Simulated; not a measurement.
# CeCuSn: Hubbard U from linear response

Aim: a Hubbard U for Ce in CeCuSn from linear response.

Program: an electronic-structure code. Level of theory: functionals named at each step; plane waves, collinear spin, no spin–orbit coupling. Results are calculated unless marked as measured.

In doubt: a part-filled 4f shell, where there is one, can sit in one of many states, so energies may not be the lowest and differences between runs may mislead; too few empty bands were carried (step 4), so the values of those runs are not to be relied on; warnings of the run leave room for a lower electronic state (step 4), so energies may not be the lowest and differences between runs may mislead.

## 1. The structure

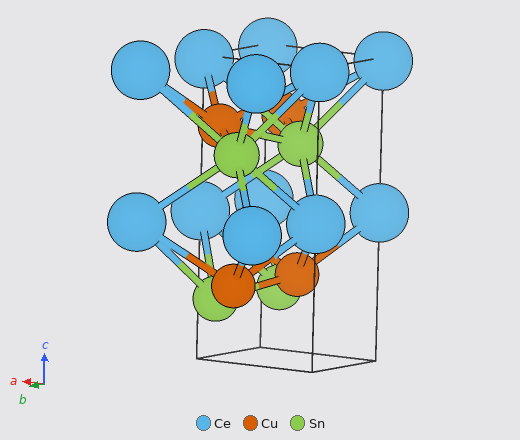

The cell as given, from a free direction (cerium blue, copper orange, tin green). 1×2×1 cells are drawn. Some periodic images of atoms are drawn too.

The cell comes from a database of computed structures, and need not be the one that the compound takes in experiment.

Open 4f shells have many stationary orbital fillings and no spin–orbit coupling acts here, so energy differences of a few meV can stem from the filling and not from the order.

## 2. Choosing the state

The response depends on the magnetic state, so a state is chosen first, with a typed U.

2 starts were run under PBE with U = 6.12 eV on Ce f; the lowest per atom is taken, and its run is shown. Energies are taken at zero occupation width.

File input.yaml:

```yaml
crystal:
  lattice:
    - [4.582671459, 0.0, 0.0]
    - [-2.29133573, 3.968709901, 0.0]
    - [0.0, 0.0, 7.68721948]
  atoms:
    - { symbol: Ce, position: [0.0, 0.0, 0.98769657], spin: 1.0 }
    - { symbol: Ce, position: [0.0, 0.0, 0.48769657], spin: 1.0 }
    - { symbol: Cu, position: [0.333333333, 0.666666667, 0.29465035] }
    - { symbol: Cu, position: [0.666666667, 0.333333333, 0.79465035] }
    - { symbol: Sn, position: [0.666666667, 0.333333333, 0.22529772] }
    - { symbol: Sn, position: [0.333333333, 0.666666667, 0.72529772] }
magnetization:
  spin_polarized: true
kpoints:
  mp_grid: { grid: [10, 10, 5] }
hamiltonian:
  xc: pbe
  hubbard: { sites: [{ species: Ce, l: f, u_eff: 6.12 }] }
scf:
  occupations: { method: fermi_dirac, width: 0.1 }
output:
  eigenvalues: true
```

The run is started by

```console
> dft run input.yaml --threads 4 --pin off --max-ram 9216MiB --backend cpu --events-out ev --progress --plain --runs-dir out
```

Numbers of over 12 decimals in the logs are rounded to 6 here.

Output:

```text
Ce: projections on atomic orbitals take those of the free atom [Kr 4d10] 4f1 5s2 5p6 5d1 6s2, of charge +0.00 (hamiltonian.pseudopotentials.projection_atoms); the dataset's partial waves leave at most 1.4e-5 of an orbital's norm unspanned inside its sphere
Cu: projections on atomic orbitals take those of the free atom [Ne] 3s2 3p6 3d10 4s1, of charge +0.00 (hamiltonian.pseudopotentials.projection_atoms); the dataset's partial waves leave at most 2.0e-6 of an orbital's norm unspanned inside its sphere
Sn: projections on atomic orbitals take those of the free atom [Kr] 4d10 5s2 5p2, of charge +0.00 (hamiltonian.pseudopotentials.projection_atoms); the dataset's partial waves leave at most 5.0e-6 of an orbital's norm unspanned inside its sphere
band count auto-derived: 64 (N_el = 90.0; filled up to band 45; 56 by the electrons, moments and atoms)
Engine: dft, aarch64-unknown-linux-gnu
Pseudopotentials: kind: paw
Pseudopotential: Ce, paw, valence charge 12, recommended cutoff 420 eV (normal), Ce.paw
Pseudopotential: Cu, paw, valence charge 19, recommended cutoff 420 eV (normal), Cu.paw
Pseudopotential: Sn, paw, valence charge 14, recommended cutoff 420 eV (normal), Sn.paw
Functional definition: PBE
  parameter kappa = 0.804
  parameter beta = 0.066725
  exchange = pbe_x(kappa = kappa, mu = beta*pi^2/3)
  correlation = pbe_c(beta = beta)
Crystal: 6 atoms, lattice volume = 139.810 Å³
Basis set: ecut = 420 eV, 2719 PW (Γ)
Bands: 69, of which v1, the nominal top of the filled ones, is band 45 counted from 1 (44 counted from 0)
Symmetry: 12 space group operations
[...]
Absolute magnetization: 2.2115 μB (∫|ρ↑−ρ↓|, with the PAW one-centre terms)
Spin contamination: 0.0383 ħ² per cell (⟨S²⟩ above its minimum at these occupations)
Per-site moments (μB) at R_I (Å): [(0.993635, 1.251345), (0.993635, 1.251345), (-0.00288749, 1.113331), (-0.00288749, 1.113331), (-0.00935896, 1.113331), (-0.00935896, 1.113331)]
Free energy (F): -38451.797581 eV
Harris-Foulkes:  -38451.797581 eV  (|F-HF|=1.12e-8)
Internal energy: -38451.755487 eV  (E = F + TS)
E sigma→0 (E₀):  -38451.776534 eV
Entropy (-TS):   -0.042094 eV (-7.016 meV/atom)
Fermi energy:    13.014214 eV
--- Per-component energies (eV) ---
  E_band       = -999.506004
  E_kinetic    = 1715.773049
  E_local      = -13221.596677  (includes V_loc(G=0)·N_el)
  E_nonlocal   = 638.192993
  E_hartree    = 6172.790397
  E_xc         = -1389.314508
  E_vxc        = -917.481878  (∫ρ·V_xc dr)
  E_hubbard    = 0.412322  (on-site DFT+U / exact-exchange correction)
  E_vhub       = -5.601424  (the Hubbard potential's part of the band-sum identity)
  E_paw        = -22563.262026  (= ΣΔE_a)
  E_vpaw       = -1554.343464  (= ΣTr[D̂ρ^β])
  E_aug_tail   = 0.000536  (compensation charges beyond the density's cutoff)
  E_ewald      = -9804.751573
  E_smearing   = -0.042094  (= −TS)
  E_closure    = 0.000000  (closes the sum)
  Σ components = -38451.797581   (vs F -38451.797581, Δ=0.00e0)
--- Band table (eV; the first three rows and the last of 84) ---
  k-point 0 ↑: bands = [... 41 lower, 11.9221, 11.9221, 12.6652, 13.6523, 13.6523, 14.0975, 14.0975, 14.4714, ... 20 higher]
  k-point 1 ↑: bands = [... 41 lower, 12.0323, 12.0323, 12.5989, 13.4805, 13.4805, 13.7750, 13.7750, 14.5450, ... 20 higher]
  k-point 2 ↑: bands = [... 41 lower, 12.0507, 12.3447, 12.3447, 12.8340, 12.8340, 14.1391, 14.1391, 14.5582, ... 20 higher]
  k-point 41 ↓: bands = [... 41 lower, 11.4820, 12.1387, 12.1832, 13.7343, 13.7982, 15.2078, 15.8095, 16.1119, ... 20 higher]
Occupation matrices written to <dir>
[key lines of the parts left out:]
SCF converged after 19 iterations (9 of them in the search for the orbital order of the open f shells)
Magnetization: 2.0709 μB (46.0354 up, 43.9646 down)
```

Wall time 3.5 min (4 threads of Arm Neoverse N1, shared host); peak memory 1.2 GiB; 12 min of CPU time.

Reading the cycles: dr2 is the Hartree energy of the density residual (eV), the measure of convergence; HF is the Harris–Foulkes estimate of the energy, which meets the free energy F at convergence.

| start | atoms | final state | energy (meV an atom) |
| --- | --- | --- | --- |
| parallel ++ | 6 | ferromagnetic | 0.0 |
| compensated +− | 6 | antiferromagnetic | 0.7 |

Spin moment in the sphere by atom:

| atom | spin moment in the sphere (μB) |
| --- | --- |
| Ce1 | 0.994 |
| Ce2 | 0.994 |
| Cu3 | -0.003 |
| Cu4 | -0.003 |
| Sn5 | -0.009 |
| Sn6 | -0.009 |

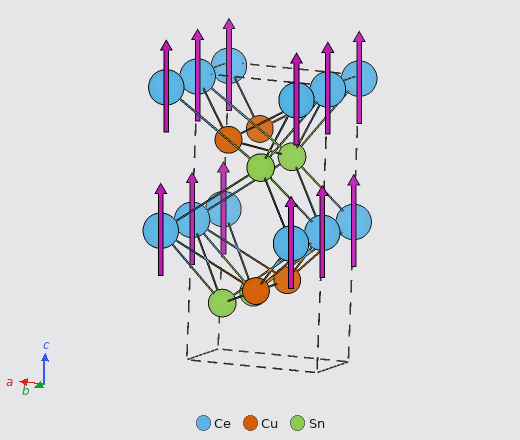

Spin moment in the sphere as arrows, the longest 0.994 μB. Up and down stand for the sign. Arrows give size and sign along the axis of quantisation, drawn up and down the page. 1×2×1 cells are drawn. Some periodic images of atoms are drawn too.

Spin density of the compensated +− start:

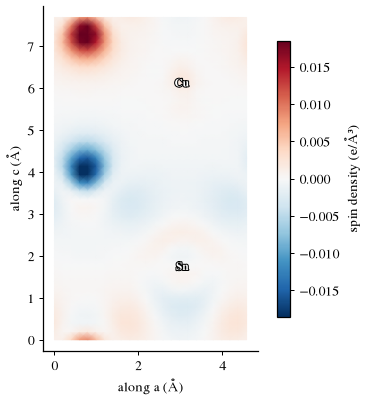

Spin density in the ac plane at fractional y = 0.333, with atoms of Cu and Sn within 0.2 Å of it.

## 3. PBE

A run without U, to see what the plain functional makes of this start.

input.yaml, as its differences from that of step 2:

```diff
@@ -6,4 +6,4 @@
   atoms:
-    - { symbol: Ce, position: [0.0, 0.0, 0.98769657], spin: 1.0 }
-    - { symbol: Ce, position: [0.0, 0.0, 0.48769657], spin: 1.0 }
+    - { symbol: Ce, position: [0.0, 0.0, 0.98769657], spin: 1.1 }
+    - { symbol: Ce, position: [0.0, 0.0, 0.48769657], spin: 1.1 }
     - { symbol: Cu, position: [0.333333333, 0.666666667, 0.29465035] }
@@ -15,6 +15,5 @@
 kpoints:
-  mp_grid: { grid: [10, 10, 5] }
+  mp_grid: { grid: [10, 10, 6] }
 hamiltonian:
   xc: pbe
-  hubbard: { sites: [{ species: Ce, l: f, u_eff: 6.12 }] }
 scf:
```

Output:

```text
[...]
Crystal: 6 atoms, lattice volume = 139.810 Å³
Basis set: ecut = 420 eV, 2719 PW (Γ)
Bands: 64, of which v1, the nominal top of the filled ones, is band 45 counted from 1 (44 counted from 0)
Symmetry: 12 space group operations
[...]
k-points: 56 of 600 (time reversal used)
[...]
Starting moments: Σ|m| = 2.2 μB on 2 of 6 sites
[...]
SCF iter   1: F=—  HF=-38463.672345 eV  |F-HF|=—  |Δ(HF+E_count)|=         —  Δρ=1.88e-1 (↑1.88e-1 ↓1.82e-1)  dr2=1.42e2  dr2_m=7.19e-1  M=0.598 μB ∫|m|=0.846 μB  β_m=0.30  ethr=3.10e-3  ⟨swp⟩=4.7  Hψ=29352  notcnv=0
[...]
SCF iter  20: F=-38453.019793 eV  HF=-38453.019793 eV  |F-HF|=1.62e-8  |Δ(HF+E_count)|=   3.48e-8  Δρ=2.94e-6 (↑2.94e-6 ↓9.12e-7)  dr2=1.72e-8  dr2_m=1.89e-9  M=1.816 μB ∫|m|=1.912 μB  ethr=4.03e-12  ⟨swp⟩=2.2  Hψ=23578  notcnv=0
SCF 1 converged in 20 iterations: F = -38453.019793 eV  dr2 = 1.72e-8
[...]
the search or the solves at the SCF's close seem to have found levels that the self-consistency loop had missed (the run counts 2). By its estimate they hold under 1e-12 electrons; where the run keeps them, the occupations were computed again with them
SCF converged after 20 iterations
Magnetization: 1.8158 μB (45.9079 up, 44.0921 down)
Absolute magnetization: 1.9199 μB (∫|ρ↑−ρ↓|, with the PAW one-centre terms)
[...]
Per-site moments (μB) at R_I (Å): [(0.798614, 1.251345), (0.798614, 1.251345), (0.000937873, 1.113331), (0.000937873, 1.113331), (-0.00795859, 1.113331), (-0.00795859, 1.113331)]
Free energy (F): -38453.019793 eV
[...]
Internal energy: -38452.595443 eV  (E = F + TS)
E sigma→0 (E₀):  -38452.807618 eV
Entropy (-TS):   -0.424350 eV (-70.725 meV/atom)
Fermi energy:    13.058951 eV
[...]
--- Band table (eV; the first three rows and the last of 112) ---
  k-point 0 ↑: bands = [... 41 lower, 12.6090, 12.7521, 12.7521, 12.8331, 12.8384, 13.1552, 13.1795, 13.3058, ... 15 higher]
  k-point 1 ↑: bands = [... 41 lower, 12.5281, 12.7089, 12.7089, 12.8360, 12.8471, 13.1499, 13.1594, 13.3090, ... 15 higher]
  k-point 2 ↑: bands = [... 41 lower, 12.1197, 12.5701, 12.5701, 12.8846, 12.9019, 13.1159, 13.1331, 13.3187, ... 15 higher]
  k-point 55 ↓: bands = [... 41 lower, 11.1691, 12.0963, 12.0963, 13.4617, 13.4617, 13.7468, 13.7468, 13.7646, ... 15 higher]
```

Wall time 2.5 min (4 threads); peak memory 1.1 GiB.

Read from the output:

| Item | Value |
| --- | --- |
| magnetization | 1.816 μB |
| final state | ferromagnetic |
| largest moment | 0.799 μB |

## 4. PBE, one cell

The cheapest recipe shifts the site in the one cell.

input.yaml, as its differences from that of step 3:

```diff
@@ -15,5 +15,6 @@
 kpoints:
-  mp_grid: { grid: [10, 10, 6] }
+  mp_grid: { grid: [7, 7, 4] }
 hamiltonian:
   xc: pbe
+  hubbard: { sites: [{ species: Ce, l: f, u_eff: linear-response }] }
 scf:
```

Output:

```text
[...]
davidson cushion auto → on  (block headroom 9 < Hubbard manifold empty extent 14; pin scf.eigensolver.cushion to override)
LR-U cycle 1: input U_eff = [0.000, 0.000] eV
Crystal: 6 atoms, lattice volume = 139.810 Å³
Basis set: ecut = 420 eV, 2719 PW (Γ)
Bands: 56, of which v1, the nominal top of the filled ones, is band 45 counted from 1 (44 counted from 0)
Symmetry: 12 space group operations
[...]
k-points: 24 of 196 (time reversal used)
[...]
Starting moments: Σ|m| = 2.2 μB on 2 of 6 sites
[...]
SCF iter   1: F=—  HF=-38465.617611 eV  |F-HF|=—  |Δ(HF+E_count)|=         —  Δρ=1.63e-1 (↑1.63e-1 ↓1.60e-1)  dr2=1.02e2  dr2_m=4.18e-1  M=0.441 μB ∫|m|=0.558 μB  β_m=0.30  ethr=1.00e-1  ⟨swp⟩=4.3  Hψ=8524  notcnv=0
[...]
SCF iter  11: F=—  HF=-38452.998340 eV  |F-HF|=—  |Δ(HF+E_count)|=   6.81e-3  Δρ=1.74e-3 (↑1.74e-3 ↓6.71e-4)  dr2=1.73e-3  dr2_m=1.67e-3  M=1.659 μB ∫|m|=1.736 μB  β_m=0.30  ethr=2.83e-6  ⟨swp⟩=3.1  Hψ=6780  notcnv=0
[...]
spin-set hold released at iteration 11 (site moments contracting): the magnetisation degrees of freedom join the quasi-Newton model from the next iteration; the mixer history was flushed
SCF iter  12: F=—  HF=-38453.006130 eV  |F-HF|=—  |Δ(HF+E_count)|=   7.79e-3  Δρ=1.42e-3 (↑1.42e-3 ↓1.01e-3)  dr2=3.95e-4  dr2_m=1.78e-3  M=1.681 μB ∫|m|=1.760 μB  β_m=0.65  ethr=1.92e-6  ⟨swp⟩=3.6  Hψ=6659  notcnv=0
[...]
SCF iter  32: F=-38453.018891 eV  HF=-38453.018891 eV  |F-HF|=7.28e-12  |Δ(HF+E_count)|=    0.00e0  Δρ=3.02e-8 (↑3.02e-8 ↓1.48e-8)  dr2=2.11e-12  dr2_m=2.90e-13  M=1.810 μB ∫|m|=1.906 μB  ethr=2.75e-12 (applied; sched 1.00e-12)  ⟨swp⟩=2.0  Hψ=5952  notcnv=0
the highest band holds 2.855e-2 of 1 at k-index 21 (spin ↑), k = (0.2857, 0.2857, 0.0000), over the threshold 1e-3 (by scf.eigensolver.empty_state_threshold) — raise scf.n_extra_bands (try 65 bands in all)
SCF 1 converged in 32 iterations: F = -38453.018891 eV  dr2 = 2.11e-12
[...]
Symmetry: 6 space group operations
k-points: 28 of 196 (time reversal used)
[...]
Starting moments: Σ|m| = 2.2 μB on 2 of 6 sites; this step starts from the density that it was given
[...]
SCF 2 converged in 22 iterations: F = -38453.004717 eV  dr2 = 2.36e-12
[...]
LR-U cycle 1: largest |computed − input| of the U and V asked for = 5.2646 eV
LR-U result after 1 cycle(s), on one cell, whose images are shifted too, at d_alpha = 0.0125 eV:
  orbit [0, 1]: n₀ = 1.1350, χ₀ = -2.9199 eV⁻¹, χ = -0.1742 eV⁻¹, U = 5.265 eV (written back: yes)
Signs of the perturbation — each orbit's converged response is one sign's alone; on orbit [0, 1], the minus sign is not solved: the plus sign's trace and free energy read its response alike
[...]
iteration 101: the SCF's residuals had fallen too slowly under its mixing. It goes on by minimising its free energy, and can end on another state than longer mixing would; under `scf.algorithm: density_mixing` no SCF does so, but by `scf.convergence.dm_fallback`
[...]
SCF 3 converged in 108 iterations: F = -38451.835583 eV  dr2 = 2.06e-9
SCF converged after 108 iterations
Magnetization: 2.0774 μB (46.0387 up, 43.9613 down)
Absolute magnetization: 2.2247 μB (∫|ρ↑−ρ↓|, with the PAW one-centre terms)
[...]
Per-site moments (μB) at R_I (Å): [(0.993790, 1.251345), (0.993790, 1.251345), (-0.00583933, 1.113331), (-0.00583933, 1.113331), (-0.00940104, 1.113331), (-0.00940104, 1.113331)]
Free energy (F): -38451.835583 eV
[...]
Internal energy: -38451.795787 eV  (E = F + TS)
E sigma→0 (E₀):  -38451.815685 eV
Entropy (-TS):   -0.039796 eV (-6.633 meV/atom)
Fermi energy:    12.981505 eV
[...]
--- Band table (eV; the first three rows and the last of 48) ---
  k-point 0 ↑: bands = [... 41 lower, 11.9224, 11.9224, 12.6841, 13.6440, 13.6440, 14.0050, 14.0050, 14.2799, ... 7 higher]
  k-point 1 ↑: bands = [... 41 lower, 12.0933, 12.0933, 12.5228, 13.2871, 13.2871, 13.8317, 13.8317, 13.9557, ... 7 higher]
  k-point 2 ↑: bands = [... 41 lower, 11.6037, 12.5659, 12.5659, 12.5659, 12.5659, 14.2887, 14.2887, 14.3760, ... 7 higher]
  k-point 23 ↓: bands = [... 41 lower, 11.2366, 12.1715, 12.1715, 13.7662, 13.7662, 15.4675, 15.4675, 16.0791, ... 7 higher]
Occupation matrices written to <dir>
```

The job ended after 12 min (4 threads; peak memory 1.3 GiB).

Bare and screened response, and U:

| site | electrons | χ₀ (1/eV) | χ (1/eV) | U (eV) |
| --- | --- | --- | --- | --- |
| Ce1 and 1 alike | 1.135 | -2.920 | -0.1742 | 5.26 |

For Ce1 the on-site elements alone give 1/χ₀ − 1/χ = 5.40 eV, the inverses of the full matrices 5.08 eV, and the program reports 5.26 eV, after an interpolation towards a dense mesh that it makes on unshifted meshes and on single cells of several shells. The state, moments and gap printed next belong to the closing SCF at this U.

Numbers from this step:

| Quantity | Value |
| --- | --- |
| magnetization | 2.077 μB |
| final state | ferromagnetic |
| largest moment | 0.994 μB |

U on Ce is 5.26 eV. All images of the site are shifted together here, so the value is not converged.

The run warns that the state on which the response was measured is in doubt.

(Continued in part 2 of 2.)

[Logs and program files are shortened in this print: banners, set-up blocks, solver, clock and traceback lines can be left out without a mark of their own.]

[Logs are printed without paths, hosts, clocks, repeated set-up lines and the standing remarks that a program may print on its own settings, such as how far it seeks lower states.]

[Hosts, paths, dates, database ids (printed as entryN), source tags and the programs' standing remarks are cut or masked in the printed files.]

[Where a cell is said to come from a database of computed structures, the database is the Materials Project.]
